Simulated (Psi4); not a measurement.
**H2O+ (SMILES [OH2+]): a chain of runs, part 1 of 2**

We compute a geometry optimisation (UB3LYP-D3(BJ)/def2-SVP), then vibrational wavenumbers, then the energy (UMP2/def2-TZVPP), then the excited states (TD-B3LYP/def2-SVP) of H2O+. 

The results are computed with Psi4 1.11.

**What is known from experiment.**

Rovibronic levels of the Ã⁺ state were measured by PFI-ZEKE photoelectron spectroscopy on a supersonic beam of water in rare gas [1]. Relative to the ground level of the cation, and with linear-molecule bending labels, the term values include 12493.9 ± 1.1 cm⁻¹ for an N = 1 level of Π(060), 13408.8 ± 1.1 cm⁻¹ for the 0₀₀ level of Σ(070) and 14334.4 ± 1.1 cm⁻¹ for the 1₁₁ level of Π(080), F₁ component [1]. These three agree within 1 cm⁻¹ with earlier experimental values tabulated in the same paper [1]. A level at 9920.5 ± 1.1 cm⁻¹ is assigned tentatively to 1₀₁ of Σ(030), from the only line observed and by analogy with Σ(070) [1]. All four levels contain several quanta of bending, so none of them gives the separation of the two potential minima; the matching calculation is one of rovibronic levels with Renner–Teller coupling, not a difference of static energies.

The geometry was retrieved by laser-induced electron diffraction (FT-LIED) on isolated molecules in a 3.2 µm laser field [2]. At 3.4 V/Å, Gaussian fits to the Fourier spectrum give an O–H distance of 1.24 ± 0.08 Å and an H–H distance of 2.04 ± 0.08 Å, from which the H–O–H angle is 111 ± 7° [2]. At 2.5, 3.1 and 3.8 V/Å the O–H distances are 1.14, 1.21 and 1.35 Å, with angles of 115, 117 and 109° [2]. The retrieved bond length rises with field, though the steps between neighbouring fields are comparable with the uncertainty quoted at 3.4 V/Å; the angles differ by little more than the uncertainty quoted at 3.4 V/Å. These are structures of the field-dressed cation: the usual field-free bond length is about 1.0 Å, so a calculation without the field should give a distinctly shorter bond.

Sources

[1] "High-resolution photoelectron-spectroscopic investigation of the H$_2$O$^+$ cation in its ${\mathrm {\tilde A^+}}$ electronic state" (2017, arXiv:1705.00974)
[2] "Imaging an isolated water molecule using a single electron wave packet" (2019, arXiv:1906.06998)

The runs below aren't set against these values.

### Step 1. Starting point

H2O+ has 3 atoms, charge +1, and is taken as a doublet. As SMILES, `[OH2+]`. Geometry: relaxed at GFN2-xTB. The run starts from this shape.

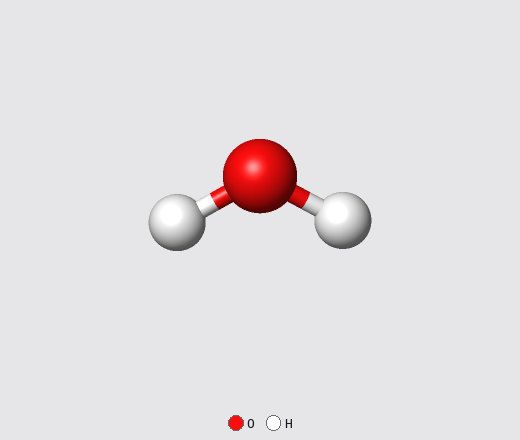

Viewed from a chosen angle; oxygen red, hydrogen white.

### Step 2. A geometry optimisation at UB3LYP-D3(BJ)/def2-SVP (density fitting) (run 1)

Input file h2o.in:

```
memory 1600 MB

molecule {
  1 2
  O
  H 1 r2
  H 1 r3 2 a3

  r2 = 1.004515
  r3 = 1.004548
  a3 = 120.68917
  units angstrom
}

set {
  reference    uks
  geom_maxiter 60
}

e, wfn = optimize("b3lyp-d3(bj)/def2-SVP", return_wfn=True)
print_variables()
```

Run with:

```console
$ psi4 -n 1 h2o.in h2o.out
```

h2o.out:

```text
Psi4 1.11 release

gradient() will perform analytic gradient computation.

   => Loading Basis Set <=

    Name: DEF2-SVP
    Role: ORBITAL
    Keyword: BASIS

   => B3LYP-D3(BJ): Empirical Dispersion <=

        s6 =       1.000000
        s8 =       1.988900
        a1 =       0.398100
        a2 =       4.421100

         ---------------------------------------------------------
                                   SCF
                              UKS Reference
                        1 Threads,   1525 MiB Core
         ---------------------------------------------------------

  ==> Geometry <==

    Molecular point group: cs
    Full point group: Cs

    Geometry (in Angstrom), charge = 1, multiplicity = 2:

       Center              X                  Y                   Z               Mass
    ------------   -----------------  -----------------  -----------------  -----------------
         O            0.048339380340     0.027520617719     0.000000000000    15.994914619570
         H            0.048339380340    -0.976994382281     0.000000000000     1.007825032230
         H           -0.815520425242     0.540222207928     0.000000000000     1.007825032230

  Running in cs symmetry.

  Rotational constants: A =     38.12157  B =     10.97483  C =      8.52156 [cm^-1]
  Rotational constants: A = 1142856.04560  B = 329017.20043  C = 255469.89025 [MHz]
  Nuclear repulsion =    8.731736429678804

  Charge       = 1
  Multiplicity = 2
  Electrons    = 9
  Nalpha       = 5
  Nbeta        = 4

  ==> Algorithm <==

  SCF Algorithm Type is DF.
  DIIS enabled.
  MOM disabled.
  Fractional occupation disabled.
  Guess Type is SAD.
  Energy threshold   = 1.00e-08
  Density threshold  = 1.00e-08
  Integral threshold = 1.00e-12

  ==> Primary Basis <==

  Basis Set: DEF2-SVP
    Blend: DEF2-SVP
    Number of shells: 12
    Number of basis functions: 24
    Number of Cartesian functions: 25
    Spherical Harmonics?: true
    Max angular momentum: 2

  ==> DFT Potential <==

   => LibXC <=

    Version 7.1.2

   => Composite Functional: B3LYP-D3BJ2B <=

    B3LYP-d3bj2b Hyb-GGA Exchange-Correlation Functional

    Deriv               =              1
    GGA                 =           TRUE
    Meta                =          FALSE

    Exchange Hybrid     =           TRUE
    MP2 Hybrid          =          FALSE

   => Exchange Functionals <=

    0.0800   Slater exchange
    0.7200         Becke 88

   => Exact (HF) Exchange <=

    0.2000               HF

   => Correlation Functionals <=

    0.1900   Vosko, Wilk & Nusair (VWN5_RPA)
    0.8100   Lee, Yang & Parr

   => LibXC Density Thresholds  <==

    XC_HYB_GGA_XC_B3LYP:  1.00E-15

   => Molecular Quadrature <=

    Radial Scheme          =       TREUTLER
    Pruning Scheme         =           NONE
    Nuclear Scheme         =       TREUTLER

    Blocking Scheme        =         OCTREE
    BS radius alpha        =              1
    Pruning alpha          =              1
    Radial Points          =             75
    Spherical Points       =            302
    Total Points           =          66207
    Total Blocks           =            552
    Max Points             =            256
    Max Functions          =             24
    Weights Tolerance      =       1.00E-15

   => Loading Basis Set <=

    Name: (DEF2-SVP AUX)
    Role: JKFIT
    Keyword: DF_BASIS_SCF

  ==> Integral Setup <==

  DFHelper Memory: AOs need 0.001 GiB; user supplied 1.072 GiB.
  SCF_SUBTYPE=INCORE selected. In-core MEM_DF algorithm will be used.
  Using in-core AOs.

  ==> MemDFJK: Density-Fitted J/K Matrices <==

    J tasked:                   Yes
    K tasked:                   Yes
    wK tasked:                   No
    Memory [MiB]:              1098
    Algorithm:                 Core
    Schwarz Cutoff:           1E-12
    Mask sparsity (%):       0.0000
    Fitting Condition:        1E-10

   => Auxiliary Basis Set <=

  Basis Set: (DEF2-SVP AUX)
    Blend: DEF2-UNIVERSAL-JKFIT
    Number of shells: 37
    Number of basis functions: 113
    Number of Cartesian functions: 133
    Spherical Harmonics?: true
    Max angular momentum: 4

  Cached 100.0% of DFT collocation blocks in 0.045 [GiB].

  Minimum eigenvalue in the overlap matrix is 4.6173158160E-02.
  Reciprocal condition number of the overlap matrix is 1.2707442340E-02.
    Using symmetric orthogonalization.

  ==> Pre-Iterations <==

  SCF Guess: Superposition of Atomic Densities via on-the-fly atomic UHF (no occupation information).

   -------------------------
    Irrep   Nso     Nmo
   -------------------------
     A'        18      18
     A"         6       6
   -------------------------
    Total      24      24
   -------------------------

  ==> Iterations <==

                           Total Energy        Delta E     RMS |[F,P]|

   @DF-UKS iter SAD:   -76.00765222141561   -7.60077e+01   0.00000e+00
   @DF-UKS iter   1:   -75.89617348184264    1.11479e-01   7.73714e-03 DIIS/ADIIS
   @DF-UKS iter   2:   -75.90202918960098   -5.85571e-03   5.24552e-03 DIIS/ADIIS
   @DF-UKS iter   3:   -75.90538830877860   -3.35912e-03   1.69042e-03 DIIS/ADIIS
   @DF-UKS iter   4:   -75.90579349306715   -4.05184e-04   1.75870e-04 DIIS/ADIIS
   @DF-UKS iter   5:   -75.90580152568002   -8.03261e-06   4.37493e-05 DIIS
   @DF-UKS iter   6:   -75.90580249045847   -9.64778e-07   5.77911e-06 DIIS
   @DF-UKS iter   7:   -75.90580250809941   -1.76409e-08   4.66483e-07 DIIS
   @DF-UKS iter   8:   -75.90580250819984   -1.00428e-10   5.34139e-08 DIIS
   @DF-UKS iter   9:   -75.90580250820057   -7.24754e-13   4.17438e-09 DIIS
  Energy and wave function converged.

  ==> Post-Iterations <==

[... 7 lines left out ...]
   @S^2 Observed:                7.525441566E-01
[... 43 lines left out ...]
  @DF-UKS Final Energy:   -75.90580250820057
[... 6 lines left out ...]
    DFT Exchange-Correlation Energy =      -7.2232891987850900
[... 26 lines left out ...]
 Dipole X            :         -0.0379704           -0.7189765           -0.7569470
[... 113 lines left out ...]
	                                 ==> Convergence Check <==
[... 87 lines left out ...]
    Weights Tolerance      =       1.00E-15
[... 44 lines left out ...]
   @DF-UKS iter   2:   -75.90771949167224   -2.86801e-05   1.82557e-04 DIIS/ADIIS
[... 3 lines left out ...]
   @DF-UKS iter   6:   -75.90772413237637   -1.94959e-10   2.03570e-07 DIIS
[... 3 lines left out ...]
  Energy and wave function converged.
[... 11 lines left out ...]
   @S   Expected:                5.000000000E-01
[... 13 lines left out ...]
    Nuclear Repulsion Energy =              8.7076554327542901
[... 3 lines left out ...]
    Empirical Dispersion Energy =          -0.0005733115565507
[... 26 lines left out ...]
 Dipole Y            :         -0.0136663           -0.5060278           -0.5196941
[... 83 lines left out ...]
	Measures of convergence in internal coordinates in au.
[... 94 lines left out ...]
                           Total Energy        Delta E     RMS |[F,P]|
[... 4 lines left out ...]
   @DF-UKS iter   3:   -75.90803287164256   -1.47978e-06   5.46781e-05 DIIS
[... 3 lines left out ...]
   @DF-UKS iter   7:   -75.90803328106990   -5.55644e-12   3.56422e-08 DIIS
[... 11 lines left out ...]
   @S^2 Expected:                7.500000000E-01
[... 4 lines left out ...]
    Final Occupation by Irrep:
[... 12 lines left out ...]
    Two-Electron Energy =                  39.8666565994760091
[... 3 lines left out ...]
    Total Energy =                        -75.9080332810705016
[... 66 lines left out ...]
    Weights Tolerance      =       1.00E-15
[... 48 lines left out ...]
	  Convergence Criteria     1.00e-06 *    3.00e-04 *             o    1.20e-03 *             o
[... 90 lines left out ...]
   @DF-UKS iter   1:   -75.90804312086163   -4.42416e-04   8.98484e-05 DIIS
[... 3 lines left out ...]
   @DF-UKS iter   5:   -75.90804413745941   -1.84812e-10   1.04117e-07 DIIS
[... 11 lines left out ...]
   @Spin Contamination Metric:   2.590116931E-03
[... 3 lines left out ...]
   @S   Observed:                5.000000000E-01
[... 13 lines left out ...]
    One-Electron Energy =                -117.2446331187882578
[... 3 lines left out ...]
    VV10 Nonlocal Energy =                  0.0000000000000000
[... 26 lines left out ...]
 Dipole Z            :          0.0000000            0.0000000            0.0000000
[... 87 lines left out ...]
	   Step    Total Energy     Delta E     Max Force     RMS Force      Max Disp      RMS Disp
[... 91 lines left out ...]
   @DF-UKS iter   0:   -75.90796575560958   -7.59080e+01   6.71668e-05
[... 3 lines left out ...]
   @DF-UKS iter   4:   -75.90804448210525   -1.01234e-09   2.18093e-07 DIIS
[... 11 lines left out ...]
   @Spin Contamination Metric:   2.590627336E-03
[... 3 lines left out ...]
   @S   Observed:                5.000000000E-01
[... 46 lines left out ...]
    One-Electron Energy =                -117.2437130206595270
[... 3 lines left out ...]
    VV10 Nonlocal Energy =                  0.0000000000000000
[... 26 lines left out ...]
 Dipole Z            :          0.0000000            0.0000000            0.0000000
[... 4 lines left out ...]
	total time  =          1 seconds =       0.02 minutes

         ------------------------------------------------------------
                                   SCF GRAD
         ------------------------------------------------------------

  ==> Geometry <==

    Molecular point group: cs
    Full point group: Cs

    Geometry (in Angstrom), charge = 1, multiplicity = 2:

       Center              X                  Y                   Z               Mass
    ------------   -----------------  -----------------  -----------------  -----------------
         O            0.053472693077     0.037988205109     0.000000000000    15.994914619570
         H            0.053472693077    -0.974004815066     0.000000000000     1.007825032230
         H           -0.902123136258     0.371104432717     0.000000000000     1.007825032230

  Nuclear repulsion =    8.687210450610026

   => Molecular Quadrature <=

    Radial Scheme          =       TREUTLER
    Pruning Scheme         =           NONE
    Nuclear Scheme         =       TREUTLER

    Blocking Scheme        =         OCTREE
    BS radius alpha        =              1
    Pruning alpha          =              1
    Radial Points          =             75
    Spherical Points       =            302
    Total Points           =          66232
    Total Blocks           =            550
    Max Points             =            256
    Max Functions          =             24
    Weights Tolerance      =       1.00E-15

  -Total Gradient:
     Atom            X                  Y                   Z
    ------   -----------------  -----------------  -----------------
       1        0.000033713188     0.000023972083     0.000000000000
       2       -0.000024884976     0.000007432524     0.000000000000
       3       -0.000001152589    -0.000025951664     0.000000000000

	total time  =          0 seconds =       0.00 minutes

    			-----------------------------------------

    			 OPTKING 3.0: for geometry optimizations

    			        with contributions from

    			-----------------------------------------

	                            ===> Fragment 1 <==

	 Z (Atomic Numbers)          Masses                          Geom
	       8.000000            15.994915          0.10104875  0.07178730  0.00000000
	       1.000000             1.007825          0.10104875 -1.84060235  0.00000000
	       1.000000             1.007825         -1.70476566  0.70128574  0.00000000

	 - Coordinate -           - BOHR/RAD -       - ANG/DEG -
	 R(1,2)           =         1.912390           1.011993
	 R(1,3)           =         1.912390           1.011993
	 B(2,1,3)         =         1.906219         109.218315

	        --- Internal Coordinate Step in ANG or DEG, aJ/ANG or AJ/DEG ---
	-------------------------------------------------------------------------------
	           Coordinate      Previous         Force          Change          New
	           ----------      --------        ------          ------        ------
	               R(1,2)       1.01199        0.00005       -0.00000       1.01199
	               R(1,3)       1.01199        0.00005       -0.00000       1.01199
	             B(2,1,3)     109.21832        0.00000        0.02855     109.24686
	-------------------------------------------------------------------------------

	                                 ==> Convergence Check <==

	Measures of convergence in internal coordinates in au.

	Criteria marked as inactive (o), active & met (*), and active & unmet ( ).

	----------------------------------------------------------------------------------------------
	   Step    Total Energy     Delta E     Max Force     RMS Force      Max Disp      RMS Disp
	----------------------------------------------------------------------------------------------
	  Convergence Criteria     1.00e-06 *    3.00e-04 *             o    1.20e-03 *             o
	----------------------------------------------------------------------------------------------
	     5     -75.90804448   -3.45e-07 *    5.25e-05 *    3.06e-05 o    4.98e-04 *    2.88e-04 o  ~
	----------------------------------------------------------------------------------------------

Next Geometry in Ang
	Fragment 1 (Ang)

	    O   0.0533605739   0.0379085380   0.0000000000
	    H   0.0536126675  -0.9740830936   0.0000000000
	    H  -0.9021509915   0.3712623783   0.0000000000

    Final optimized geometry and variables:
    Molecular point group: cs
    Full point group: Cs

    Geometry (in Angstrom), charge = 1, multiplicity = 2:

    O
    H             1          r2
    H             1          r3      2          a3

    a3        =  109.2183154062
    r2        =    1.0119930202
    r3        =    1.0119929892

  Variable Map:
  ----------------------------------------------------------------------------
  "B3LYP-D3(BJ) DISPERSION CORRECTION ENERGY" =>      -0.000573715456
  "CURRENT ENERGY"                            =>     -75.908044482112
  "CURRENT REFERENCE ENERGY"                  =>     -75.908044482112
  "DD SOLVATION ENERGY"                       =>       0.000000000000
  "DFT FUNCTIONAL TOTAL ENERGY"               =>     -75.907470766656
  "DFT TOTAL ENERGY"                          =>     -75.908044482112
  "DFT VV10 ENERGY"                           =>       0.000000000000
  "DFT XC ENERGY"                             =>      -7.218305299265
  "DISPERSION CORRECTION ENERGY"              =>      -0.000573715456
  "GRID ELECTRONS ALPHA"                      =>       5.000000223837
  "GRID ELECTRONS BETA"                       =>       4.000000191455
  "GRID ELECTRONS TOTAL"                      =>       9.000000415292
  "NUCLEAR REPULSION ENERGY"                  =>       8.687210450610
  "ONE-ELECTRON ENERGY"                       =>    -117.243713020660
  "OPTIMIZATION ITERATIONS"                   =>       5.000000000000
  "PCM POLARIZATION ENERGY"                   =>       0.000000000000
  "PE ENERGY"                                 =>       0.000000000000
  "SCF ITERATION ENERGY"                      =>     -75.908044482112
  "SCF ITERATIONS"                            =>       6.000000000000
  "SCF TOTAL ENERGY"                          =>     -75.908044482112
  "TWO-ELECTRON ENERGY"                       =>      39.867337102658
  "XC GRID RADIAL POINTS"                     =>      75.000000000000
  "XC GRID SPHERICAL POINTS"                  =>     302.000000000000
  "XC GRID TOTAL POINTS"                      =>   66232.000000000000

  Array Variable Map:
  ----------------------------------------------------------------------------
  "-D GRADIENT"                               =>      -0.000005973181 ... 0.000000000000 3 by 3
  "B3LYP-D3(BJ) DISPERSION CORRECTION GRADIENT" =>      -0.000005973181 ... 0.000000000000 3 by 3
  "CURRENT DIPOLE"                            =>      -0.805471074268 ... 0.000000000000 1 by 3
  "CURRENT GRADIENT"                          =>       0.000033713188 ... 0.000000000000 3 by 3
  "DFT TOTAL GRADIENT"                        =>       0.000033713188 ... 0.000000000000 3 by 3
  "DISPERSION CORRECTION GRADIENT"            =>      -0.000005973181 ... 0.000000000000 3 by 3
  "SCF DIPOLE"                                =>      -0.805471074268 ... 0.000000000000 1 by 3
  "SCF TOTAL ENERGIES"                        =>     -75.907965755610 ... -75.908044482112 1 by 7
  "SCF TOTAL GRADIENT"                        =>       0.000033713188 ... 0.000000000000 3 by 3

    Psi4 run time: 0:00:06.66

[set-up sections that repeat, and orbital energies of the middle runs, are left out above]
```

The script printed:

```text
Optimizer: Optimization complete!
```

Wall time 7.5 s (1 thread of Intel Xeon 6975P-C (Granite Rapids), shared host); peak memory 0.27 GiB.

The path in brief:

| step | energy from the first frame kept (eV) | largest force (eV/Å) |
| --- | --- | --- |
| 0 | 0.0000 | 1.1628 |
| 1 | -0.0523 | 0.4707 |
| 2 | -0.0607 | 0.0537 |
| 3 | -0.0610 | 0.0136 |
| 4 | -0.0610 | 0.0021 |

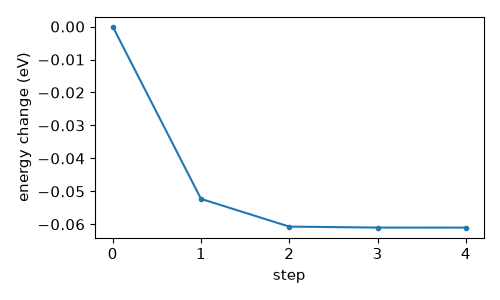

Energy along the run.

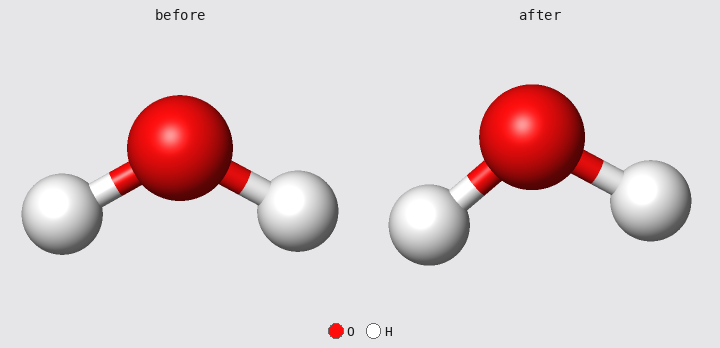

Before and after, at one scale.

After the run. Bond lengths: O1–H2 1.012 Å, O1–H3 1.012 Å. Angles: H2–O1–H3 109.2°.

### Step 3. Vibrational wavenumbers at UB3LYP-D3(BJ)/def2-SVP (density fitting) (run 2)

Input file job.in:

```
memory 1600 mb

molecule geom {
  1 2
  O     -0.267941     0.169783    -0.125291
  H      0.485375     0.661285     0.338465
  H     -0.065589    -0.821761    -0.130035
}

set globals {
  basis def2-SVP
  reference uks
  t 298.15
  rotational_symmetry_number 2
}

E = freq("b3lyp-d3bj2b")
print_variables()
```

Run with:

```console
$ psi4 -i job.in -o job.out -n 1
```

job.out, shortened:

```text
[...]
  Running in cs symmetry.
[...]
  Nuclear repulsion =    8.687215753091754
[...]
  Multiplicity = 2
[...]
  Nalpha       = 5
  Nbeta        = 4
[...]
    Number of basis functions: 24
[...]
   @DF-UKS iter   1:   -75.89814686337282    1.07818e-01   7.65949e-03 ADIIS/DIIS
[...]
  Running in c1 symmetry.
[...]
   @DF-UKS iter   9:   -75.90804448226744   -7.53175e-13   3.50507e-09 DIIS
[...]
   @S^2 Observed:                7.525906379E-01
[...]
  @DF-UKS Final Energy:   -75.90804448226744
   => Energetics <=
    Nuclear Repulsion Energy =              8.6872007479652442
    One-Electron Energy =                -117.2436984502362520
    Two-Electron Energy =                  39.8673316388723009
    DFT Exchange-Correlation Energy =      -7.2183047034143115
    Empirical Dispersion Energy =          -0.0005737154544187
    VV10 Nonlocal Energy =                  0.0000000000000000
    Total Energy =                        -75.9080444822674423
[...]
  -Total Gradient:
     Atom            X                  Y                   Z
    ------   -----------------  -----------------  -----------------
       1       -0.000038068201     0.000017899783     0.000000000342
       2        0.000006398505    -0.000024719122     0.000000044249
       3        0.000023163784     0.000010856262    -0.000000044591
[...]
  ==> Harmonic Vibrational Analysis <==
[...]
  Freq [cm^-1]                1384.1023           3316.8624           3369.4647
[...]
  IR activ [km/mol]            155.7848            161.0564            499.7752
[...]
  Total E_0, Enthalpy at 0 [K]                                                          -75.88965869 [Eh]
[...]
  Total H, Enthalpy at  298.15 [K]                                                      -75.88587401 [Eh]
[...]
  Total G, Gibbs energy at  298.15 [K]                                                  -75.90808057 [Eh]
[...]
```

Wall time 16 s (1 thread of Intel Xeon 6975P-C (Granite Rapids), shared host); peak memory 0.27 GiB.

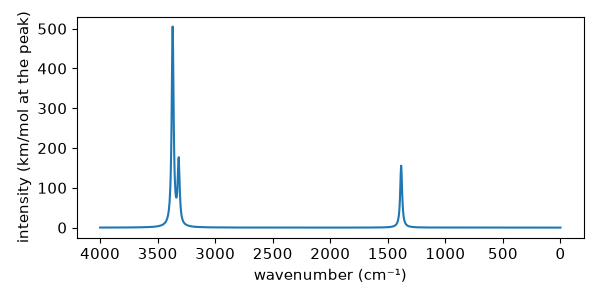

Harmonic infrared spectrum, unscaled, lines broadened by 10 cm⁻¹.

(Continued in part 2 of 2.)
